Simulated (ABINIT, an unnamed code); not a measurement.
# RbCdF3 (Pm-3m): Bethe-Salpeter spectra with ABINIT, part 2 of 3

Wanted: excitons and ε₂ of RbCdF3 (Pm-3m), with cost.

ABINIT 10.8.3 and the unnamed code; LDA and many-body steps on it, plane waves. Known limits of the many-body steps: not at the basis limit; d shell near the gap, gap tends to lie low; no spin-orbit coupling; coarse k mesh; bindings not settled in the k mesh.

So far. Step 4 (Self-energy, 2×2×2 mesh, 67 bands, screening to 98 eV): The gap on the mesh goes from 2.92 eV to 6.53 eV, a correction of +3.61 eV. Step 5 (Excitons): The lowest state lies at 6.227 eV, 1.839 eV under the direct gap.

## 6. Triplet (no exchange term)

Level of this step: Bethe-Salpeter equation on LDA with a scissors shift, plane waves, norm-conserving pseudopotentials (ABINIT).

run.abi reads:

```
acell 3*1.0 Angstrom
rprim 
  4.424980730000 0.000000000000 0.000000000000
  0.000000000000 4.424980730000 0.000000000000
  0.000000000000 0.000000000000 4.424980730000
ntypat 3
znucl 37 48 9
natom 5
typat 1 2 3 3 3
xred 
  0.000000000000 0.000000000000 0.000000000000
  0.500000000000 0.500000000000 0.500000000000
  0.000000000000 0.500000000000 0.500000000000
  0.500000000000 0.000000000000 0.500000000000
  0.500000000000 0.500000000000 0.000000000000
pp_dirpath "pseudos"
pseudos "Rb.upf, Cd.upf, F.upf"
ecut 47
ngkpt 2 2 2
nshiftk 1
shiftk 0 0 0
kptopt 1
chksymbreak 0
istwfk *1
occopt 1
irdwfk 1
optdriver 99
bs_calctype 1
mbpt_sciss 3.606 eV
bs_loband 17
nband 27
bs_exchange_term 0
bs_coulomb_term 11
bs_coupling 0
bs_algorithm 1
bs_freq_mesh 0 12 0.1 eV
zcut 0.15 eV
ecuteps 3.6
ecutwfn 23.5
inclvkb 2
irdscr 1
indata_prefix "in"
outdata_prefix "out"
tmpdata_prefix "tmp"
```

The run is started by

```bash
OMP_NUM_THREADS=1 mpirun -n 4 abinit run.abi > log
```

Numbers of over 12 decimals in the logs are rounded to 6 here.

Output:

```text
.Version 10.8.3 of ABINIT. v10.8.2 released Aug 2026.

 Symmetries : space group Pm -3 m (#221); Bravais cP (primitive cubic)
[... echo of the input left out ...]
== DATASET  1 ==================================================================
-   mpi_nproc: 4, omp_nthreads: 1 (-1 if OMP is not activated)

--- !DatasetInfo
iteration_state: {dtset: 1, }
dimensions: {natom: 5, nkpt: 4, mband: 27, nsppol: 1, nspinor: 1, nspden: 1, mpw: 3191, }
cutoff_energies: {ecut:  23.5, pawecutdg:  -1.0, }
electrons: {nelect:   5.00000000E+01, charge:   0.00000000E+00, occopt:   1.00000000E+00, tsmear:   1.00000000E-02, }

 Exciton: Calculation of dielectric properties by solving the Bethe-Salpeter equation
 in frequency domain and reciprocal space on a transitions basis set.
 Based on a program developed by L. Reining, V. Olevano, F. Sottile,
 S. Albrecht, and G. Onida. Incorporated in ABINIT by M. Giantomassi.

.Using double precision arithmetic ; gwpc =  8

[... cell and pseudopotentials left out ...]
--------------------------------------------------------------------------------

 ==== K-mesh for the wavefunctions ====
 Number of points in the irreducible wedge :     4
[... list of points left out ...]
 Together with 48 symmetry operations and time-reversal symmetry
 yields     8 points in the full Brillouin Zone.

 ==== Q-mesh for the screening function ====
 Number of points in the irreducible wedge :     4
[... list of points left out ...]
 Together with 48 symmetry operations and time-reversal symmetry
 yields     8 points in the full Brillouin Zone.

 vcoul_init : cutoff-mode = AUXILIARY_FUNCTION
 q-points for optical limit:   1
     1)      0.000010    0.000020    0.000030
 setmesh: FFT mesh size selected  =    25x   25x   25
          total number of points  =        15625
[...]
average of density, n =  0.085465
 r_s =    1.4083
 omega_plasma =   28.2000 [eV]

. Writing resonant excitonic Hamiltonian on file out_BSR; file size=   0.00 [Gb].
 Direct diagonalization of the resonant excitonic Hamiltonian, Matrix size= 144
. Using LAPACK sequential version.
 Excitonic eigenvalues in eV up to n=   32
   6.19664   6.19921   6.20020   6.31725   6.31852   6.32080   7.80954   7.81860
   7.82478   7.92851   7.92862   8.43216   8.43222   8.43239   8.45820   8.45837
   8.45841   8.60402   8.78171   8.81062   8.81188   8.82301   8.83802   8.84754
   8.85177   9.11853   9.11854   9.16335   9.22259   9.25192   9.25311   9.25355

 First excitonic eigenvalue=    6.20 [eV]
 Last  excitonic eigenvalue=   14.41 [eV]

 GW  direct gap       8.07  0.00 [eV]
 EXC direct gap       6.20  0.00 [eV]
 EXC binding energy   1.87  0.00 [eV]

 Excitonic eigenvalues up to the GW energy gap [eV]
  1 (  6.20  0.00)
  2 (  6.20  0.00)
  3 (  6.20  0.00)
[...]
10 (  7.93  0.00)
 11 (  7.93  0.00)

 Macroscopic dielectric function:
 omega [eV] <KS_RPA_nlf>  <GW_RPA_nlf>  <BSE>
   0.0000   1.5275   0.0000   1.3375   0.0000   1.4497   0.0000
   0.1000   1.5277   0.0005   1.3376   0.0001   1.4498   0.0002
   0.2000   1.5281   0.0009   1.3377   0.0002   1.4501   0.0005
[...]
0.8000   1.5374   0.0038   1.3397   0.0008   1.4551   0.0020
   0.9000   1.5402   0.0044   1.3403   0.0009   1.4565   0.0023

 Writing KS-RPA macroscopic dielectric function without local fields to file: out_RPA_NLF_MDF
 Writing GW-RPA macroscopic dielectric function without local fields to file: out_GW_NLF_MDF
 Writing EXC Macroscopic dielectric function to file: out_EXC_MDF

== END DATASET(S) ==============================================================
================================================================================

 -outvars: echo values of variables after computation  --------
           etotal      0.0000000000E+00
            nband          27
             nkpt           4
          spgroup         221
 [... the other variables as echoed above ...]

 Calculation completed.
```

The lowest triplet lies at 6.197 eV; without spin-orbit coupling triplets are dark, so no spectrum is read.

## 7. Beyond Tamm-Dancoff

Edit run.abi of step 6 so:

```diff
@@ -31,5 +31,5 @@
 nband 27
-bs_exchange_term 0
+bs_exchange_term 1
 bs_coulomb_term 11
-bs_coupling 0
+bs_coupling 1
 bs_algorithm 1
```

Output:

```text
.Version 10.8.3 of ABINIT. v10.8.2 released Aug 2026.

 Symmetries : space group Pm -3 m (#221); Bravais cP (primitive cubic)
[... echo of the input left out ...]
== DATASET  1 ==================================================================
-   mpi_nproc: 4, omp_nthreads: 1 (-1 if OMP is not activated)

--- !DatasetInfo
iteration_state: {dtset: 1, }
dimensions: {natom: 5, nkpt: 4, mband: 27, nsppol: 1, nspinor: 1, nspden: 1, mpw: 3191, }
cutoff_energies: {ecut:  23.5, pawecutdg:  -1.0, }
electrons: {nelect:   5.00000000E+01, charge:   0.00000000E+00, occopt:   1.00000000E+00, tsmear:   1.00000000E-02, }

 Exciton: Calculation of dielectric properties by solving the Bethe-Salpeter equation
 in frequency domain and reciprocal space on a transitions basis set.
 Based on a program developed by L. Reining, V. Olevano, F. Sottile,
 S. Albrecht, and G. Onida. Incorporated in ABINIT by M. Giantomassi.

.Using double precision arithmetic ; gwpc =  8

[... cell and pseudopotentials left out ...]
--------------------------------------------------------------------------------

 ==== K-mesh for the wavefunctions ====
 Number of points in the irreducible wedge :     4
[... list of points left out ...]
 Together with 48 symmetry operations and time-reversal symmetry
 yields     8 points in the full Brillouin Zone.

 ==== Q-mesh for the screening function ====
 Number of points in the irreducible wedge :     4
[... list of points left out ...]
 Together with 48 symmetry operations and time-reversal symmetry
 yields     8 points in the full Brillouin Zone.

 vcoul_init : cutoff-mode = AUXILIARY_FUNCTION
 q-points for optical limit:   1
     1)      0.000010    0.000020    0.000030
 setmesh: FFT mesh size selected  =    25x   25x   25
          total number of points  =        15625
[...]
q = (  0.000000  0.000000  1.330854) [r.l.u.]
 q = (  1.330854  0.000000  0.000000) [r.l.u.]
 q = (  0.000000  1.330854  0.000000) [r.l.u.]
 q = (  0.000000  0.000000  1.330854) [r.l.u.]
 Number of electrons calculated from density =   49.9710; Expected =   50.0000
 average of density, n =  0.085465
 r_s =    1.4083
 omega_plasma =   28.2000 [eV]

. Writing resonant excitonic Hamiltonian on file out_BSR; file size=   0.00 [Gb].
. Writing coupling excitonic Hamiltonian on file out_BSC; file size=   0.00 [Gb].
. Direct diagonalization of the full excitonic Hamiltonian, Matrix size= 288
. Using LAPACK sequential version to solve FHv = ev with H positive definite.
 First excitonic eigenvalue:    6.24 [eV].
 Last  excitonic eigenvalue:   14.46 [eV].

 GW  direct gap       8.07  0.00 [eV]
 EXC direct gap       6.24  0.00 [eV]
 EXC binding energy   1.83  0.00 [eV]

 Excitonic eigenvalues up to the GW energy gap [eV]
145 (  6.24  0.00)
146 (  6.24  0.00)
147 (  6.24  0.00)
[...]
152 (  7.94  0.00)
153 (  7.95  0.00)

 Macroscopic dielectric function:
 omega [eV] <KS_RPA_nlf>  <GW_RPA_nlf>  <BSE>
   0.0000   1.5275   0.0000   1.3375   0.0000   1.4419   0.0000
   0.1000   1.5277   0.0005   1.3376   0.0001   1.4420   0.0002
   0.2000   1.5281   0.0009   1.3377   0.0002   1.4422   0.0005
[...]
0.8000   1.5374   0.0038   1.3397   0.0008   1.4470   0.0019
   0.9000   1.5402   0.0044   1.3403   0.0009   1.4484   0.0022

 Writing KS-RPA macroscopic dielectric function without local fields to file: out_RPA_NLF_MDF
 Writing GW-RPA macroscopic dielectric function without local fields to file: out_GW_NLF_MDF
 Writing EXC Macroscopic dielectric function to file: out_EXC_MDF

== END DATASET(S) ==============================================================
================================================================================

 -outvars: echo values of variables after computation  --------
           etotal      0.0000000000E+00
            nband          27
             nkpt           4
          spgroup         221
 [... the other variables as echoed above ...]

 Calculation completed.
```

This step gave:

* direct gap of the transition levels: 8.066 eV
* transitions in the window: 144
* lowest state: 6.24 eV
* binding of the lowest state below the direct gap: 1.826 eV
* Coulomb term of one mesh cell: 1.925 eV

The binding is 0.95 times the screened Coulomb term of one mesh cell (1.93 eV), so it is not shown settled.

The lowest state lies at 6.240 eV, 1.826 eV under the direct gap.

The ε₂ has structure finer than the step of the table below, so its rows give means over 1 eV, whole bins alone (the curve runs from 0 to 11.9 eV). Peaks (eV: height): BSE 6.2: 3.82, 7.9: 1.29, 8.9: 2.1, 10.3: 1.75; no electron-hole interaction 8.1: 2.80, 9.8: 0.789, 10.8: 1.59; Kohn-Sham, no shift 4.5: 2.75, 6.2: 0.776, 7.2: 1.58, 8.7: 2.72, 9.6: 1.01.

Mean over the three Cartesian directions of q; broadening 0.15 eV; transition window only. Limits: finite bands, cutoff and mesh; d shell near the gap, gap tends to lie low; no spin-orbit coupling; coarse k mesh; exciton not shown settled in the k mesh. Table of ε₂ by photon energy; means over each step:

| photon energy (eV) | BSE | no electron-hole interaction | Kohn-Sham, no shift |
| --- | --- | --- | --- |
| 1 | 0.00249 | 0.00103 | 0.00503 |
| 2 | 0.00572 | 0.00223 | 0.0134 |
| 3 | 0.0111 | 0.00380 | 0.0402 |
| 4 | 0.0237 | 0.00623 | 0.740 |
| 5 | 0.0786 | 0.0107 | 0.552 |
| 6 | 1.50 | 0.0219 | 0.363 |
| 7 | 0.321 | 0.0816 | 0.843 |
| 8 | 0.622 | 1.14 | 0.852 |
| 9 | 1.10 | 0.173 | 1.40 |
| 10 | 0.956 | 0.411 | 0.515 |
| 11 | 0.510 | 0.956 | 0.121 |

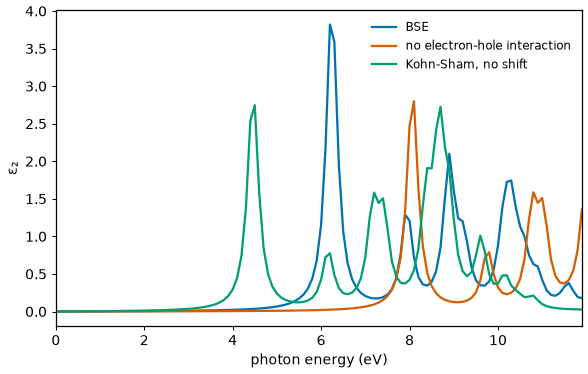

ε₂, plotted against photon energy.

## 8. Dielectric constant by perturbation theory

This step: unnamed code; DFT, LDA, linear response to an electric field, plane waves, PAW.

The response to a uniform field gives ε∞, a yardstick for the screening that GW builds on its mesh.

input.yaml reads:

```yaml
crystal:
  lattice:
    - [4.42498073, 0.0, 0.0]
    - [0.0, 4.42498073, 0.0]
    - [0.0, 0.0, 4.42498073]
  atoms:
    - { symbol: Rb, position: [0.0, 0.0, 0.0] }
    - { symbol: Cd, position: [0.5, 0.5, 0.5] }
    - { symbol: F, position: [0.0, 0.5, 0.5] }
    - { symbol: F, position: [0.5, 0.0, 0.5] }
    - { symbol: F, position: [0.5, 0.5, 0.0] }
kpoints:
  mp_grid: { grid: [6, 6, 6] }
hamiltonian:
  xc: lda
scf:
  occupations: { method: fixed }
dielectric: {}
```

The run is started by

```bash
dft run input.yaml --threads 4 --pin off --max-ram 5529MiB --backend cpu --events-out ev --progress --plain --runs-dir out
```

Output:

```text
Engine: dft, x86_64-unknown-linux-gnu
Pseudopotentials: kind: paw
Pseudopotential: Rb, paw, valence charge 9, recommended cutoff 420 eV (normal), Rb.paw
Pseudopotential: Cd, paw, valence charge 20, recommended cutoff 420 eV (normal), Cd.paw
Pseudopotential: F, paw, valence charge 7, recommended cutoff 420 eV (normal), F.paw
Functional definition: SPW92
  exchange = slater_x
  correlation = pw_c
[...]
2.37821   -0.00000   -0.00000
        -0.00000    2.37821    0.00000
[...]
site 2:
[...]
site 3:
[...]
0.00000    0.00000   -0.91151
    site 4:
        -0.91151    0.00000   -0.00000
         0.00000   -0.91151    0.00000
         0.00000    0.00000   -1.78955
  Z* charge neutrality: 1.754e-5 e pre-enforcement
  k-mesh period / interband length: 26.5 Å / 1.15 Å = 23.00 at k = (0.0000, 0.0000, 0.0000), direct gap 4.456 eV — 14 or more, which is no proof of convergence
[key lines of the parts left out:]
SCF converged after 9 iterations
Free energy (F): -13673.649731 eV
Fermi energy:    3.941329 eV
```

The job ended after 5.7 s (4 threads; peak memory 0.69 GiB; 21 s of CPU time).

The field response gives a mean ε∞ of 2.50, which the model screening below takes as its input.

## 9. Model screening

This step: ABINIT 10.8.3; Bethe-Salpeter equation on LDA with a scissors shift, plane waves, norm-conserving pseudopotentials.

Edit run.abi of step 7 so:

```diff
@@ -29,9 +29,9 @@
 mbpt_sciss 3.606 eV
-bs_loband 17
-nband 27
+bs_loband 12
+nband 28
 bs_exchange_term 1
-bs_coulomb_term 11
-bs_coupling 1
-bs_algorithm 1
-bs_freq_mesh 0 12 0.1 eV
+bs_coulomb_term 21
+bs_coupling 0
+bs_algorithm 2
+bs_freq_mesh 0 14 0.1 eV
 zcut 0.15 eV
@@ -40,3 +40,6 @@
 inclvkb 2
-irdscr 1
+mdf_epsinf 2.5
+irdden 1
+bs_haydock_niter 300
+bs_haydock_tol -0.02 0
 indata_prefix "in"
```

The run is started by

```bash
OMP_NUM_THREADS=1 mpirun -n 4 abinit run.abi > log
```

Output:

```text
.Version 10.8.3 of ABINIT. v10.8.2 released Aug 2026.

 Symmetries : space group Pm -3 m (#221); Bravais cP (primitive cubic)
[... echo of the input left out ...]
== DATASET  1 ==================================================================
-   mpi_nproc: 4, omp_nthreads: 1 (-1 if OMP is not activated)

--- !DatasetInfo
iteration_state: {dtset: 1, }
dimensions: {natom: 5, nkpt: 4, mband: 28, nsppol: 1, nspinor: 1, nspden: 1, mpw: 3191, }
cutoff_energies: {ecut:  23.5, pawecutdg:  -1.0, }
[...]
0.1000   1.6765   0.0005   1.4461   0.0001   1.5846   0.0003
   0.2000   1.6770   0.0010   1.4462   0.0002   1.5849   0.0006
[...]
0.8000   1.6873   0.0042   1.4486   0.0010   1.5906   0.0023
   0.9000   1.6903   0.0048   1.4493   0.0011   1.5922   0.0026

== END DATASET(S) ==============================================================
================================================================================

 -outvars: echo values of variables after computation  --------
           etotal      0.0000000000E+00
            nband          28
             nkpt           4
          spgroup         221
 [... the other variables as echoed above ...]

 Calculation completed.
```

Numbers from this step:

* direct gap of the transition levels: 8.066 eV
* transitions in the window: 336
* Coulomb term of one mesh cell: 1.847 eV

The ε₂ has structure finer than the step of the table below, so its rows give means over 0.5 eV, whole bins alone (the curve runs from 0 to 13.9 eV). Peaks (eV: height): BSE 6.30: 4.52, 8.00: 1.75, 8.90: 3.18, 10.30: 1.83; no electron-hole interaction 8.10: 2.80, 9.80: 0.805, 11.00: 2.06, 12.30: 3.62, 13.20: 1.49, 13.80: 1.13; Kohn-Sham, no shift 4.50: 2.75, 6.20: 0.791, 7.40: 2.06, 8.70: 3.61, 9.60: 1.50, 10.20: 1.12, 12.70: 0.686.

Mean over the three Cartesian directions of q; broadening 0.15 eV; transition window only. Limits: finite bands, cutoff and mesh; d shell near the gap, gap tends to lie low; no spin-orbit coupling; coarse k mesh; exciton not shown settled in the k mesh. ε₂ against photon energy; means over each step:

| photon energy (eV) | BSE | no electron-hole interaction | Kohn-Sham, no shift |
| --- | --- | --- | --- |
| 0.5 | 0.00140 | 6.0e-4 | 0.00258 |
| 1.0 | 0.00292 | 0.00121 | 0.00545 |
| 1.5 | 0.00465 | 0.00188 | 0.00908 |
| 2.0 | 0.00666 | 0.00260 | 0.0141 |
| 2.5 | 0.00923 | 0.00342 | 0.0225 |
| 3.0 | 0.0127 | 0.00441 | 0.0391 |
| 3.5 | 0.0177 | 0.00558 | 0.0862 |
| 4.0 | 0.0257 | 0.00709 | 0.402 |
| 4.5 | 0.0403 | 0.00906 | 1.77 |
| 5.0 | 0.0733 | 0.0118 | 0.303 |
| 5.5 | 0.187 | 0.0160 | 0.142 |
| 6.0 | 1.40 | 0.0230 | 0.470 |
| 6.5 | 2.10 | 0.0367 | 0.347 |
| 7.0 | 0.299 | 0.0726 | 0.958 |
| 7.5 | 0.304 | 0.256 | 1.38 |
| 8.0 | 1.12 | 1.75 | 0.654 |
| 8.5 | 0.754 | 0.475 | 2.48 |
| 9.0 | 2.25 | 0.144 | 2.12 |
| 9.5 | 0.732 | 0.355 | 1.05 |
| 10.0 | 1.08 | 0.436 | 0.868 |
| 10.5 | 1.47 | 0.666 | 0.565 |
| 11.0 | 0.790 | 1.59 | 0.235 |
| 11.5 | 0.567 | 0.579 | 0.105 |
| 12.0 | 0.367 | 1.99 | 0.304 |
| 12.5 | 0.340 | 2.64 | 0.453 |
| 13.0 | 0.276 | 0.994 | 0.225 |
| 13.5 | 0.122 | 0.910 | 0.0923 |

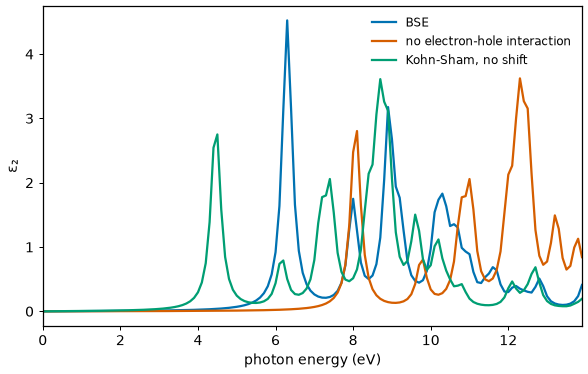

ε₂ against photon energy.

## 10. Empty states on the mesh, 4×4×4 mesh, 42 bands

This step: DFT, LDA, plane waves, norm-conserving pseudopotentials.

Edit run.abi of step 9 so:

```diff
@@ -18,28 +18,15 @@
 ecut 47
-ngkpt 2 2 2
+ngkpt 4 4 4
 nshiftk 1
-shiftk 0 0 0
-kptopt 1
+shiftk 0.11 0.21 0.31
+kptopt 3
 chksymbreak 0
+iscf -2
+irdden 1
 istwfk *1
-occopt 1
-irdwfk 1
-optdriver 99
-bs_calctype 1
-mbpt_sciss 3.606 eV
-bs_loband 12
-nband 28
-bs_exchange_term 1
-bs_coulomb_term 21
-bs_coupling 0
-bs_algorithm 2
-bs_freq_mesh 0 14 0.1 eV
-zcut 0.15 eV
-ecuteps 3.6
-ecutwfn 23.5
-inclvkb 2
-mdf_epsinf 2.5
-irdden 1
-bs_haydock_niter 300
-bs_haydock_tol -0.02 0
+nband 42
+nbdbuf 4
+tolwfr 1e-09
+nstep 60
+prtvol 0
 indata_prefix "in"
```

Output:

```text
.Version 10.8.3 of ABINIT. v10.8.2 released Aug 2026.

 Symmetries : space group Pm -3 m (#221); Bravais cP (primitive cubic)
[... echo of the input left out ...]
== DATASET  1 ==================================================================
-   mpi_nproc: 4, omp_nthreads: 1 (-1 if OMP is not activated)

--- !DatasetInfo
iteration_state: {dtset: 1, }
dimensions: {natom: 5, nkpt: 64, mband: 42, nsppol: 1, nspinor: 1, nspden: 1, mpw: 9022, }
cutoff_energies: {ecut:  47.0, pawecutdg:  -1.0, }
[...]
-0.03255    0.13675    0.31865    0.31892    0.34397    0.41147    0.41240    0.41506
   0.46670    0.47249    0.47906    0.67289    0.69162    0.70496    0.71009    0.71451
   0.71881    0.74117
 prteigrs : prtvol=0 or 1, do not print more k-points.

== END DATASET(S) ==============================================================
================================================================================

 -outvars: echo values of variables after computation  --------
            nband          42
             nkpt          64
          spgroup         221
 [... the other variables as echoed above ...]

 Calculation completed.
```

Numbers from this step:

* gap: 3.130 eV
* k of the valence top: -0.4725, -0.4475, -0.4225
* k of the conduction bottom: 0.0275, 0.0525, 0.0775
* least direct gap: 4.607 eV
* k points computed: 64
* lowest point of the top converged band, above the valence top: 14.19 eV

On this mesh the gap is 3.130 eV.

(Part 2 of 3 ends here.)

[Paths, hosts, dates, memory and timing lines, banners, echoed tables and standing remarks are left out of the program output.]

[Logs are printed without paths, hosts, clocks, repeated set-up lines and the standing remarks that a program may print on its own settings, such as how far it seeks lower states.]

[Runs of the session that timed out or met a known fault of the program may be left out.]

[Hosts, paths, dates, database ids (printed as entryN), source tags and the programs' standing remarks are cut or masked in the printed files.]

[G0W0 gaps are taken among the corrected bands and points alone; a level outside them can change the order at an edge.]

[Where the unnamed code stands beside ABINIT at settings called matched, ABINIT's density can come from a denser mesh and the files from another edition; pairs whose starting gaps differed by over 0.03 eV were left out, so agreement reads better than it is.]
